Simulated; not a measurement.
# MgO (Periclase): the band gap under zero-point and thermal motion, part 2 of 4

Aim: by how much do lattice vibrations shift the gap of MgO (Periclase) at 0 K and on heating? The cell was relaxed beforehand at this level; its volume lies 0.2 % under that of the starting entry.

DFT PBEsol, scalar-relativistic, plane waves, PAW.

So far, gap on the ground-state mesh (eV): step 2 (tighter thresholds) 4.62; step 3 (effective masses) 4.62.

The database entry behind the starting cell differs from later determinations by our own check (about 0.1 % long), so it need not match the best structure at ambient conditions.

### Step 4. Zone-centre phonons and dielectric response

Polar scattering is set by the two dielectric constants and the longitudinal optical modes, which linear response at the zone centre gives.

File input.yaml:

```yaml
crystal:
  lattice:
    - [0.0, 2.1070990696, 2.1070990696]
    - [2.1070990696, 0.0, 2.1070990696]
    - [2.1070990696, 2.1070990696, 0.0]
  atoms:
    - { symbol: Mg, position: [0.0, 0.0, 0.0] }
    - { symbol: O, position: [0.5, 0.5, 0.5] }
kpoints:
  mp_grid: { grid: [10, 10, 10] }
hamiltonian:
  xc: pbesol
scf:
  occupations: { method: fixed }
output:
  eigenvalues: true
phonons:
  method: dfpt
  dielectric: true
  rigid_motions: translations
```

On the command line:

```sh
$ dft run input.yaml --threads 16 --pin off --max-ram 61440MiB --backend cuda --events-out ev --progress --plain --runs-dir out
```

Numbers of over 12 decimals in the logs are rounded to 6 here.

The log of the run:

```text
[...]
GPU FFT provider: cuFFT
GPU libraries: cuBLAS 13.8.1, cuFFT 12.4.0, cuSOLVER 12.3.2
[...]
Crystal: 2 atoms, lattice volume = 18.710 Å³
Basis set: ecut = 420 eV, 339 PW (Γ), exchange–correlation on 40×40×40 points (8 copies of the dense FFT grid, shifted against one another)
Bands: 12, of which v1, the nominal top of the filled ones, is band 8 counted from 1 (7 counted from 0)
Symmetry: 48 space group operations
k-points: 102 of 1000 (irreducible under 8 space group operations, time reversal used)
[...]
GPU buffer pool allocated for 8000 grid points (all kernels)
[...]
SCF iter   1: F=—  HF=-2475.880923 eV  |F-HF|=—  |Δ(HF+E_count)|=         —  Δρ=1.46e-2  dr2=3.18e-2  ethr=1.77e-3  ⟨swp⟩=4.3  Hψ=6572  notcnv=0  defer=86
[...]
SCF iter   7: F=-2475.871403 eV  HF=-2475.871403 eV  |F-HF|=8.19e-12  |Δ(HF+E_count)|=  2.96e-10  Δρ=3.26e-7  dr2=8.74e-12  ethr=1.00e-12  ⟨swp⟩=7.9  Hψ=8164  notcnv=0
SCF 1 converged in 7 iterations: F = -2475.871403 eV  dr2 = 8.74e-12
[...]
NSCF: frozen V_eff on 1 k-points
[...]
DFPT response loops at Γ: preconditioner auto → none (the input reference at scf.mixing.eps_inf says where Resta's filter doesn't serve); β = 0.50; Broyden in place of MSR1
SCF converged after 7 iterations
Free energy (F): -2475.871403 eV
[...]
Internal energy: -2475.871403 eV  (E = F + TS)
E sigma→0 (E₀):  -2475.871403 eV
Fermi energy:    7.994729 eV
[...]
--- Band table (eV; the first three rows and the last of 102) ---
  k-point 0: bands = [... 4 lower, -9.1920, 7.9947, 7.9947, 7.9947, 12.6140, 23.6609, 23.6609, 23.6609]
  k-point 1: bands = [... 4 lower, -9.0811, 7.3324, 7.9268, 7.9268, 13.2483, 22.3833, 23.8990, 23.8990]
  k-point 2: bands = [... 4 lower, -8.7763, 5.9983, 7.7546, 7.7546, 14.4419, 20.8656, 24.3795, 24.3795]
  k-point 101: bands = [... 4 lower, -7.5640, 4.6332, 5.4455, 6.2466, 18.8465, 19.7264, 20.0344, 23.7850]
--- Phonons (Γ-DFPT): 2 representative perturbations + reference, on 102 of 1000 k-points (Σ response iterations 10) ---
  k mesh reduced under 8 symmetry operations, with k and −k counted as one. Each operation leaves every solved perturbation unchanged. A smaller set is not considered because the run solves the response to a homogeneous field
  ASR residual: 2.150e-4 → 0.000e0 eV/Å²; symmetrization residual: 1.498e-6 eV/Å²
  ASR residual per site (eV/Å²): 1.25e-4 2.15e-4
  Γ frequencies (cm⁻¹): 0.00 0.00 0.00 387.51 387.51 387.51
  ε∞ (high-frequency dielectric tensor):
        3.245324     0.000000     0.000000
        0.000000     3.245324    -0.000000
        0.000000     0.000000     3.245324
  ε⁰ (static dielectric tensor: ions relaxed, cell fixed):
       10.363891     0.000000    -0.000000
        0.000000    10.363891    -0.000000
       -0.000000     0.000000    10.363891
  ε⁰ − ε∞ (ionic part):
        7.118568     0.000000    -0.000000
        0.000000     7.118568     0.000000
       -0.000000     0.000000     7.118568
  softest optical mode at Γ: 387.51 cm⁻¹; the repairs (sum rule, projections) moved no ω² at Γ by more than (1.95 cm⁻¹)²
  Born effective charges Z* (e; rows j = field, columns β = displacement):
    site 0:
         1.98032   -0.00000   -0.00000
         0.00000    1.98032    0.00000
         0.00000   -0.00000    1.98032
    site 1:
        -1.98032    0.00000    0.00000
        -0.00000   -1.98032    0.00000
         0.00000    0.00000   -1.98032
  Z* charge neutrality: 6.494e-6 e pre-enforcement
  k-mesh period / interband length: 29.8 Å / 1.44 Å = 20.64 at k = (0.0000, 0.0000, 0.0000), direct gap 4.619 eV — 14 or more, which is no proof of convergence
  optical modes at Γ without the LO–TO term, one row a degenerate level:
      ω (cm⁻¹)  modes    IR ((D/Å)²/amu)
        387.51      3            28.1327
  optical modes at Γ + LO–TO along q̂ = [1.0000, 0.0000, 0.0000]:
      ω (cm⁻¹)  modes    IR ((D/Å)²/amu)
        387.51      2            18.7552
        692.50      1             9.3776
  optical modes at Γ + LO–TO along q̂ = [0.0000, 1.0000, 0.0000]:
      ω (cm⁻¹)  modes    IR ((D/Å)²/amu)
        387.51      2            18.7552
        692.50      1             9.3776
  optical modes at Γ + LO–TO along q̂ = [0.0000, 0.0000, 1.0000]:
      ω (cm⁻¹)  modes    IR ((D/Å)²/amu)
        387.51      2            18.7552
        692.50      1             9.3776
```

Run time: 2.8 s. Hardware: 1 × NVIDIA GB200 with 16 threads of Arm Neoverse V2, shared host; peak memory 1.3 GiB.

This step gave:

```yaml
gamma_frequencies: 0, 0, 0, 387.5, 387.5, 387.5 cm⁻¹ (negative: imaginary), no LO-TO term
point_group: m-3m
```

ε∞:

```
3.25 0.00 0.00
0.00 3.25 0.00
0.00 0.00 3.25
```

ε₀ (ions relaxed, fixed cell):

```
10.36  0.00  0.00
 0.00 10.36  0.00
 0.00  0.00 10.36
```

Born charge (rows field, columns displacement) (e), principal values of the symmetric part by kind of site:

```csv
atom,atoms with these values,low,middle,high,mean
Mg1,1,1.98,1.98,1.98,1.98
O2,1,-1.98,-1.98,-1.98,-1.98
```

In full for Mg1:

```
1.98 0.00 0.00
0.00 1.98 0.00
0.00 0.00 1.98
```

Transverse modes. Lines of the infrared spectrum (strongest = 100):

```csv
position (cm⁻¹),label,"IR intensity ((D/A)^2/amu), degenerate modes summed, relative"
388,T1u,100
```

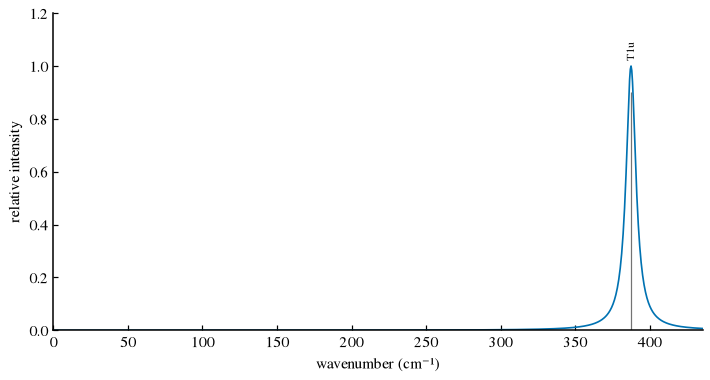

The infrared spectrum, broadened with Lorentzians of width 8 cm⁻¹; bars mark the lines.

No LO-TO term; unit eigenvectors of the mass-weighted matrix. The modes at Γ (shares of kinetic energy by element, %):

```csv
mode,frequency (cm⁻¹),symmetry,Mg %,O %
1,0.0,T1u,60,40
2,0.0,T1u,60,40
3,0.0,T1u,60,40
4,387.5,T1u,40,60
5,387.5,T1u,40,60
6,387.5,T1u,40,60
```

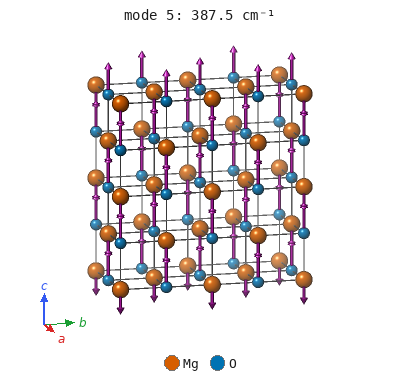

Displacement patterns of mode 5 at Γ; arrows are exaggerated. 1×2×2 conventional cells are drawn. Some periodic images of atoms are drawn too.

The ions raise the dielectric constant from 3.25 to 10.4, as means over the axes. At Γ itself the modes leave out the LO-TO term; with it the longitudinal polar modes lie above their transverse partners.

### Step 5. Phonons, q mesh 3×3×3

input.yaml, the sections that differ from step 4:

```yaml
kpoints:
  mp_grid: { grid: [12, 12, 12] }
phonons:
  method: dfpt
  qmesh: [3, 3, 3]
  temperatures: { t_max: 1000, t_step: 50 }
  qpath:
    path:
      - [[0.0, 0.0, 0.0], [0.5, 0.0, 0.5], [0.5, 0.25, 0.75], [0.375, 0.375, 0.75], [0.0, 0.0, 0.0], [0.5, 0.5, 0.5], [0.625, 0.25, 0.625], [0.5, 0.25, 0.75], [0.5, 0.5, 0.5], [0.375, 0.375, 0.75]]
      - [[0.625, 0.25, 0.625], [0.5, 0.0, 0.5]]
    npoints: 10
# crystal, hamiltonian, scf, output: as in step 4
```

The log of the run:

```text
[...]
Crystal: 2 atoms, lattice volume = 18.710 Å³
Basis set: ecut = 420 eV, 339 PW (Γ), exchange–correlation on 40×40×40 points (8 copies of the dense FFT grid, shifted against one another)
Bands: 12, of which v1, the nominal top of the filled ones, is band 8 counted from 1 (7 counted from 0)
Symmetry: 48 space group operations
k-points: 72 of 1728
[...]
SCF iter   1: F=—  HF=-2475.881008 eV  |F-HF|=—  |Δ(HF+E_count)|=         —  Δρ=1.46e-2  dr2=3.18e-2  ethr=1.77e-3  ⟨swp⟩=4.4  Hψ=4626  notcnv=0  defer=77
[...]
SCF iter   2: F=—  HF=-2475.873373 eV  |F-HF|=—  |Δ(HF+E_count)|=   7.64e-3  Δρ=6.99e-3  dr2=5.98e-3  ethr=1.99e-4  ⟨swp⟩=2.2  Hψ=1763  notcnv=0  defer=142
[...]
SCF iter   8: F=-2475.871486 eV  HF=-2475.871486 eV  |F-HF|=0.00e0  |Δ(HF+E_count)|=  1.05e-11  Δρ=6.98e-8  dr2=4.38e-13  ethr=1.00e-12  ⟨swp⟩=6.8  Hψ=4361  notcnv=0
SCF 1 converged in 8 iterations: F = -2475.871486 eV  dr2 = 4.38e-13
[...]
k-points: 163 of 1728 (irreducible under 8 space group operations, time reversal used)
[...]
SCF iter   2: F=-2475.871486 eV  HF=-2475.871486 eV  |F-HF|=1.36e-12  |Δ(HF+E_count)|=   7.73e-9  Δρ=9.06e-8  dr2=3.62e-13  ethr=1.00e-12  ⟨swp⟩=6.0  Hψ=8878  notcnv=0
SCF 2 converged in 2 iterations: F = -2475.871486 eV  dr2 = 3.62e-13
[...]
DFPT response loops at q = (0, 0, 0) (fractional): preconditioner auto → none (the input reference at scf.mixing.eps_inf says where Resta's filter doesn't serve); β = 0.50; Anderson in place of MSR1; while a model of the screening serves, it and β = 1 on shorter waves in the place of filter and β
[...]
SCF converged after 8 iterations
Free energy (F): -2475.871486 eV
[...]
Internal energy: -2475.871486 eV  (E = F + TS)
E sigma→0 (E₀):  -2475.871486 eV
Fermi energy:    7.994745 eV
[...]
--- Band table (eV; the first three rows and the last of 72) ---
  k-point 0: bands = [... 4 lower, -9.1920, 7.9947, 7.9947, 7.9947, 12.6140, 23.6609, 23.6609, 23.6609]
  k-point 1: bands = [... 4 lower, -9.1145, 7.5156, 7.9469, 7.9469, 13.0745, 22.6776, 23.8300, 23.8300]
  k-point 2: bands = [... 4 lower, -8.8953, 6.4655, 7.8191, 7.8191, 14.0425, 21.2964, 24.2285, 24.2285]
  k-point 71: bands = [... 4 lower, -7.5576, 5.0177, 5.0177, 6.2070, 19.4921, 19.4921, 20.0519, 23.3760]
--- Phonons (Γ-DFPT): 2 representative perturbations + reference (Σ response iterations 8) ---
  ASR residual: 3.823e-5 → 0.000e0 eV/Å²; symmetrization residual: 1.402e-10 eV/Å²
  ASR residual per site (eV/Å²): 1.21e-5 3.82e-5
  Γ frequencies (cm⁻¹): 0.00 0.00 0.00 387.51 387.51 387.51
  Unit cell's response to a homogeneous field, on a k mesh of 12×12×12: 1 representative field direction (Σ response iterations 6)
  ε∞ (high-frequency dielectric tensor):
        3.245710     0.000000     0.000000
        0.000000     3.245710    -0.000000
        0.000000     0.000000     3.245710
  ε⁰ (static dielectric tensor): not given — the deck does not say what the cell's rigid motions are, and on a molecule in a box or a wire the rigid rotations would enter the sum over the modes at Γ. For a crystal or a slab, whose only rigid motions are the translations, set phonons.rigid_motions: translations.
  Born effective charges Z* (e; rows j = field, columns β = displacement):
    site 0:
         1.98031   -0.00000    0.00000
         0.00000    1.98031    0.00000
         0.00000   -0.00000    1.98031
    site 1:
        -1.98031    0.00000   -0.00000
        -0.00000   -1.98031   -0.00000
         0.00000    0.00000   -1.98031
  Z* charge neutrality: 5.009e-6 e pre-enforcement
[...]
optical modes at Γ without the LO–TO term, one row a degenerate level:
      ω (cm⁻¹)  modes    IR ((D/Å)²/amu)
        387.51      3            28.1327
  optical modes at Γ + LO–TO along q̂ = [1.0000, 0.0000, 0.0000]:
      ω (cm⁻¹)  modes    IR ((D/Å)²/amu)
        387.51      2            18.7551
        692.47      1             9.3776
  optical modes at Γ + LO–TO along q̂ = [0.0000, 1.0000, 0.0000]:
      ω (cm⁻¹)  modes    IR ((D/Å)²/amu)
        387.51      2            18.7551
        692.47      1             9.3776
  optical modes at Γ + LO–TO along q̂ = [0.0000, 0.0000, 1.0000]:
      ω (cm⁻¹)  modes    IR ((D/Å)²/amu)
        387.51      2            18.7551
        692.47      1             9.3776
--- Phonons (arbitrary-q DFPT): 4 irreducible q on the 3×3×3 mesh ---
  q = [0.0000, 0.0000, 0.0000] (star 1, of the zone-centre solve; hermiticity 5.26e-11, symmetrization 7.13e-13): -0.00 -0.00 0.00 387.51 387.51 387.51
  q = [0.0000, 0.0000, 0.3333] (star 8, 2 solved perturbations in 936 linear systems a pass and spin channel, the states on 364 of 1728 k-point pairs; hermiticity 3.27e-11, symmetrization 1.63e-11): 224.69 224.69 369.64 369.64 408.68 633.09
[...]
sum rule: each row above includes the acoustic sum rule's correction from the zone centre's row sums; it moved no ω² by more than (0.81 cm⁻¹)²
  mesh force constants: q→R imaginary residual 0.00e0; ASR residual 3.823e-5 → 0.000e0 eV/Å²; symmetrization residual 5.329e-15 eV/Å²
  interpolated dispersion: 103 rows × 6 modes
  density of states and harmonic sums: on the 27×27×27 q-mesh, interpolated from the force constants of a 3×3×3 supercell (with the dipole–dipole term)
  largest difference from the sums on the solved wave vectors: F 1.60e-2 eV, S 2.58e-5 and C_V 9.39e-6 eV/K
  zero-point energy: 0.144296 eV/cell   skipped modes (ω ≤ 0): 3   left out of the sums: 2.54e-5 of the cell's modes: C_V's classical limit lies that fraction below 3 k_B per atom; for a crystal, a wire or a layer, F and S can be off by more, and a phonons.interpolated_qmesh denser along its periods is the remedy for the sampling
```

Elapsed: 3.3 s, on 1 × NVIDIA GB200 with 16 threads; peak memory 1.2 GiB; 15 s of CPU time.

Numbers from this step:

```
free energy                                             : -2475.8715 eV
ε static absent                                         : rigid_motions_undeclared
lowest frequency on the path                            : 0 cm⁻¹
zero point energy                                       : 0.1443 eV/cell
unstable on mesh                                        : no
share of imaginary modes                                : 0
highest frequency on the path or at a solved wavevector : 691.2 cm⁻¹
mean frequency                                          : 387.9 cm⁻¹
mean sound speed                                        : 6.068 km/s
Debye temperature (second moment)                       : 750 K, from the second moment of the spectrum
logarithmic mean frequency                              : 369.7 cm⁻¹
```

LO-TO term included. The phonon branches at the labelled points (cm⁻¹):

```csv
point,branch 1,branch 2,branch 3,branch 4,branch 5,branch 6
Γ,0,0,0,388,388,692
X,282,282,398,440,440,549
W,339,364,364,427,490,490
K,287,376,385,409,479,514
Γ,0,0,0,388,388,692
L,276,276,357,357,536,561
U,287,376,385,409,479,514
W,339,364,364,427,490,490
L,276,276,357,357,536,561
K,287,376,385,409,479,514
jump to U,287,376,385,409,479,514
X,282,282,398,440,440,549
```

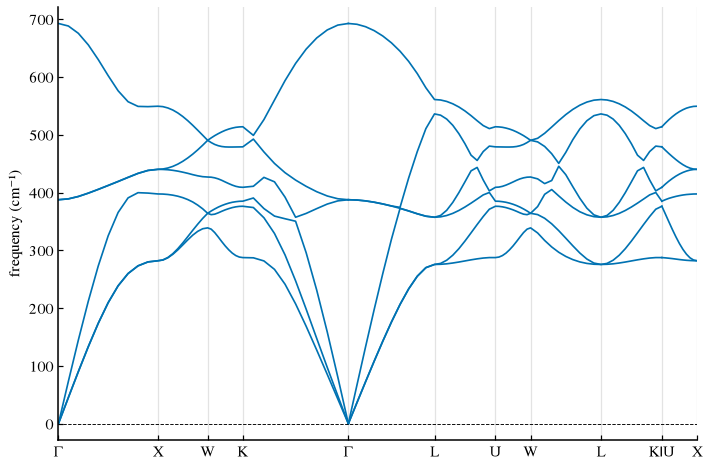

Phonon branches along the path.

The phonon density of states has structure finer than the step of the table below, so its rows give means over 50 cm⁻¹, whole bins alone (the curve runs from 5 to 695 cm⁻¹). Peaks (cm⁻¹: height): 285.0: 0.0293, 395.0: 0.0403, 425.0: 0.0326, 545.0: 0.0120.

Tetrahedra on 27 27 27, mean over bins of 10 cm⁻¹. Table of phonon density of states by wavenumber; means over each step:

```csv
wavenumber (cm⁻¹),phonon density of states (1/cm⁻¹/cell)
50,2.2e-4
100,8.8e-4
150,0.00209
200,0.00430
250,0.0109
300,0.0181
350,0.0147
400,0.0293
450,0.0167
500,0.00604
550,0.00926
600,0.00456
650,0.00260
```

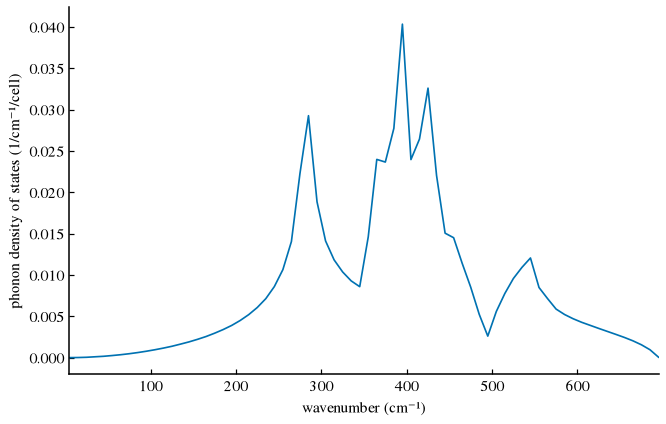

Phonon density of states, plotted against wavenumber.

### Step 6. The crystal at rest, 54 atoms

The undisplaced cell with the same mesh and settings, so that errors cancel in the differences.

System of this step: MgO (Periclase). The cell holds 54 atoms: 27 Mg and 27 O. Its edges and angles: a = 8.940 Å, b = 8.940 Å, c = 8.940 Å, α = 60.0°, β = 60.0°, γ = 60.0°. It derives from MgO, repeated 3×3×3.

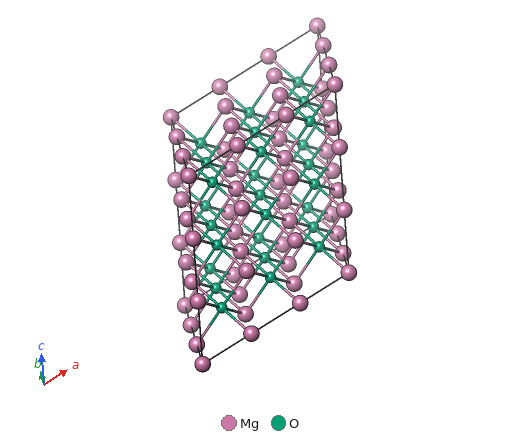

The cell of this step (magnesium pink, oxygen teal). Bonds to atoms that aren't drawn are left out. Some periodic images of atoms are drawn too.

File input.yaml:

```yaml
crystal:
  lattice:
    - [0.0, 6.3212972088, 6.3212972088]
    - [6.3212972088, 0.0, 6.3212972088]
    - [6.3212972088, 6.3212972088, 0.0]
  atoms:
    - { symbol: Mg, position: [0.0, 0.0, 0.0] }
    - { symbol: Mg, position: [0.3333333333, 0.0, 0.0] }
    - { symbol: Mg, position: [0.6666666667, 0.0, 0.0] }
    - { symbol: Mg, position: [0.0, 0.3333333333, 0.0] }
    - { symbol: Mg, position: [0.3333333333, 0.3333333333, 0.0] }
    - { symbol: Mg, position: [0.6666666667, 0.3333333333, 0.0] }
    - { symbol: Mg, position: [0.0, 0.6666666667, 0.0] }
    - { symbol: Mg, position: [0.3333333333, 0.6666666667, 0.0] }
    - { symbol: Mg, position: [0.6666666667, 0.6666666667, 0.0] }
    - { symbol: Mg, position: [0.0, 0.0, 0.3333333333] }
    - { symbol: Mg, position: [0.3333333333, 0.0, 0.3333333333] }
    - { symbol: Mg, position: [0.6666666667, 0.0, 0.3333333333] }
    - { symbol: Mg, position: [0.0, 0.3333333333, 0.3333333333] }
    - { symbol: Mg, position: [0.3333333333, 0.3333333333, 0.3333333333] }
    - { symbol: Mg, position: [0.6666666667, 0.3333333333, 0.3333333333] }
    - { symbol: Mg, position: [0.0, 0.6666666667, 0.3333333333] }
    - { symbol: Mg, position: [0.3333333333, 0.6666666667, 0.3333333333] }
    - { symbol: Mg, position: [0.6666666667, 0.6666666667, 0.3333333333] }
    - { symbol: Mg, position: [0.0, 0.0, 0.6666666667] }
    - { symbol: Mg, position: [0.3333333333, 0.0, 0.6666666667] }
    - { symbol: Mg, position: [0.6666666667, 0.0, 0.6666666667] }
    - { symbol: Mg, position: [0.0, 0.3333333333, 0.6666666667] }
    - { symbol: Mg, position: [0.3333333333, 0.3333333333, 0.6666666667] }
    - { symbol: Mg, position: [0.6666666667, 0.3333333333, 0.6666666667] }
    - { symbol: Mg, position: [0.0, 0.6666666667, 0.6666666667] }
    - { symbol: Mg, position: [0.3333333333, 0.6666666667, 0.6666666667] }
    - { symbol: Mg, position: [0.6666666667, 0.6666666667, 0.6666666667] }
    - { symbol: O, position: [0.1666666667, 0.1666666667, 0.1666666667] }
    - { symbol: O, position: [0.5, 0.1666666667, 0.1666666667] }
    - { symbol: O, position: [0.8333333333, 0.1666666667, 0.1666666667] }
    - { symbol: O, position: [0.1666666667, 0.5, 0.1666666667] }
    - { symbol: O, position: [0.5, 0.5, 0.1666666667] }
    - { symbol: O, position: [0.8333333333, 0.5, 0.1666666667] }
    - { symbol: O, position: [0.1666666667, 0.8333333333, 0.1666666667] }
    - { symbol: O, position: [0.5, 0.8333333333, 0.1666666667] }
    - { symbol: O, position: [0.8333333333, 0.8333333333, 0.1666666667] }
    - { symbol: O, position: [0.1666666667, 0.1666666667, 0.5] }
    - { symbol: O, position: [0.5, 0.1666666667, 0.5] }
    - { symbol: O, position: [0.8333333333, 0.1666666667, 0.5] }
    - { symbol: O, position: [0.1666666667, 0.5, 0.5] }
    - { symbol: O, position: [0.5, 0.5, 0.5] }
    - { symbol: O, position: [0.8333333333, 0.5, 0.5] }
    - { symbol: O, position: [0.1666666667, 0.8333333333, 0.5] }
    - { symbol: O, position: [0.5, 0.8333333333, 0.5] }
    - { symbol: O, position: [0.8333333333, 0.8333333333, 0.5] }
    - { symbol: O, position: [0.1666666667, 0.1666666667, 0.8333333333] }
    - { symbol: O, position: [0.5, 0.1666666667, 0.8333333333] }
    - { symbol: O, position: [0.8333333333, 0.1666666667, 0.8333333333] }
    - { symbol: O, position: [0.1666666667, 0.5, 0.8333333333] }
    - { symbol: O, position: [0.5, 0.5, 0.8333333333] }
    - { symbol: O, position: [0.8333333333, 0.5, 0.8333333333] }
    - { symbol: O, position: [0.1666666667, 0.8333333333, 0.8333333333] }
    - { symbol: O, position: [0.5, 0.8333333333, 0.8333333333] }
    - { symbol: O, position: [0.8333333333, 0.8333333333, 0.8333333333] }
kpoints:
  mp_grid: { grid: [2, 2, 2] }
hamiltonian:
  xc: pbesol
scf:
  occupations: { method: gaussian, width: 0.01 }
  n_extra_bands: 13
output:
  stress: true
  eigenvalues: true
  eigenstates: { kpoints: [[0.0, 0.0, 0.0], [0.0, 0.0, 0.0]] }
```

The log of the run:

```text
[...]
Crystal: 54 atoms, lattice volume = 505.183 Å³
Basis set: ecut = 420 eV, 9841 PW (Γ)
Bands: 229, of which v1, the nominal top of the filled ones, is band 216 counted from 1 (215 counted from 0)
Symmetry: 1296 space group operations
[...]
k-points: 3 of 8
[...]
SCF iter   1: F=—  HF=-66848.772682 eV  |F-HF|=—  |Δ(HF+E_count)|=         —  Δρ=1.46e-2  dr2=8.50e-1  ethr=1.77e-3  ⟨swp⟩=6.3  Hψ=2775  notcnv=0  defer=4
[...]
SCF iter   7: F=-66848.517904 eV  HF=-66848.517904 eV  |F-HF|=1.28e-9  |Δ(HF+E_count)|=   1.80e-7  Δρ=1.42e-6  dr2=3.98e-9  ethr=2.31e-11  ⟨swp⟩=3.3  Hψ=1997  notcnv=0
SCF 1 converged in 7 iterations: F = -66848.517904 eV  dr2 = 3.98e-9
[...]
SCF converged after 7 iterations
Free energy (F): -66848.517904 eV
[...]
Internal energy: -66848.517904 eV  (E = F + TS)
E sigma→0 (E₀):  -66848.517904 eV
Fermi energy:    10.304989 eV
[...]
```

It took 1.7 s on 1 × NVIDIA GB200 with 16 threads; peak memory 1.2 GiB; 2.8 s of CPU time.

This step gave:

```
free energy     : -66848.5179 eV
pressure        : -0.01920 GPa
energy per atom : -1237.9355 eV
```

From the run's Fermi level; bands 1 to 216 are filled. Levels at the listed points:

```csv
k1,k2,k3,band 214 (eV),band 215 (eV),band 216 (eV),band 217 (eV),band 218 (eV),band 219 (eV)
0,0,0,-2.309,-2.309,-2.309,2.309,5.225,5.225
0,0,0,-2.309,-2.309,-2.309,2.309,5.225,5.225
```

The run ends at a pressure of -0.02 GPa.

(Part 2 of 4 ends here.)

[Launcher and loader lines and one remark on files are left out of these logs.]

[Logs are printed without paths, hosts, clocks, repeated set-up lines and the standing remarks that a program may print on its own settings, such as how far it seeks lower states.]

[Hosts, paths, dates, database ids (printed as entryN), source tags and the programs' standing remarks are cut or masked in the printed files.]
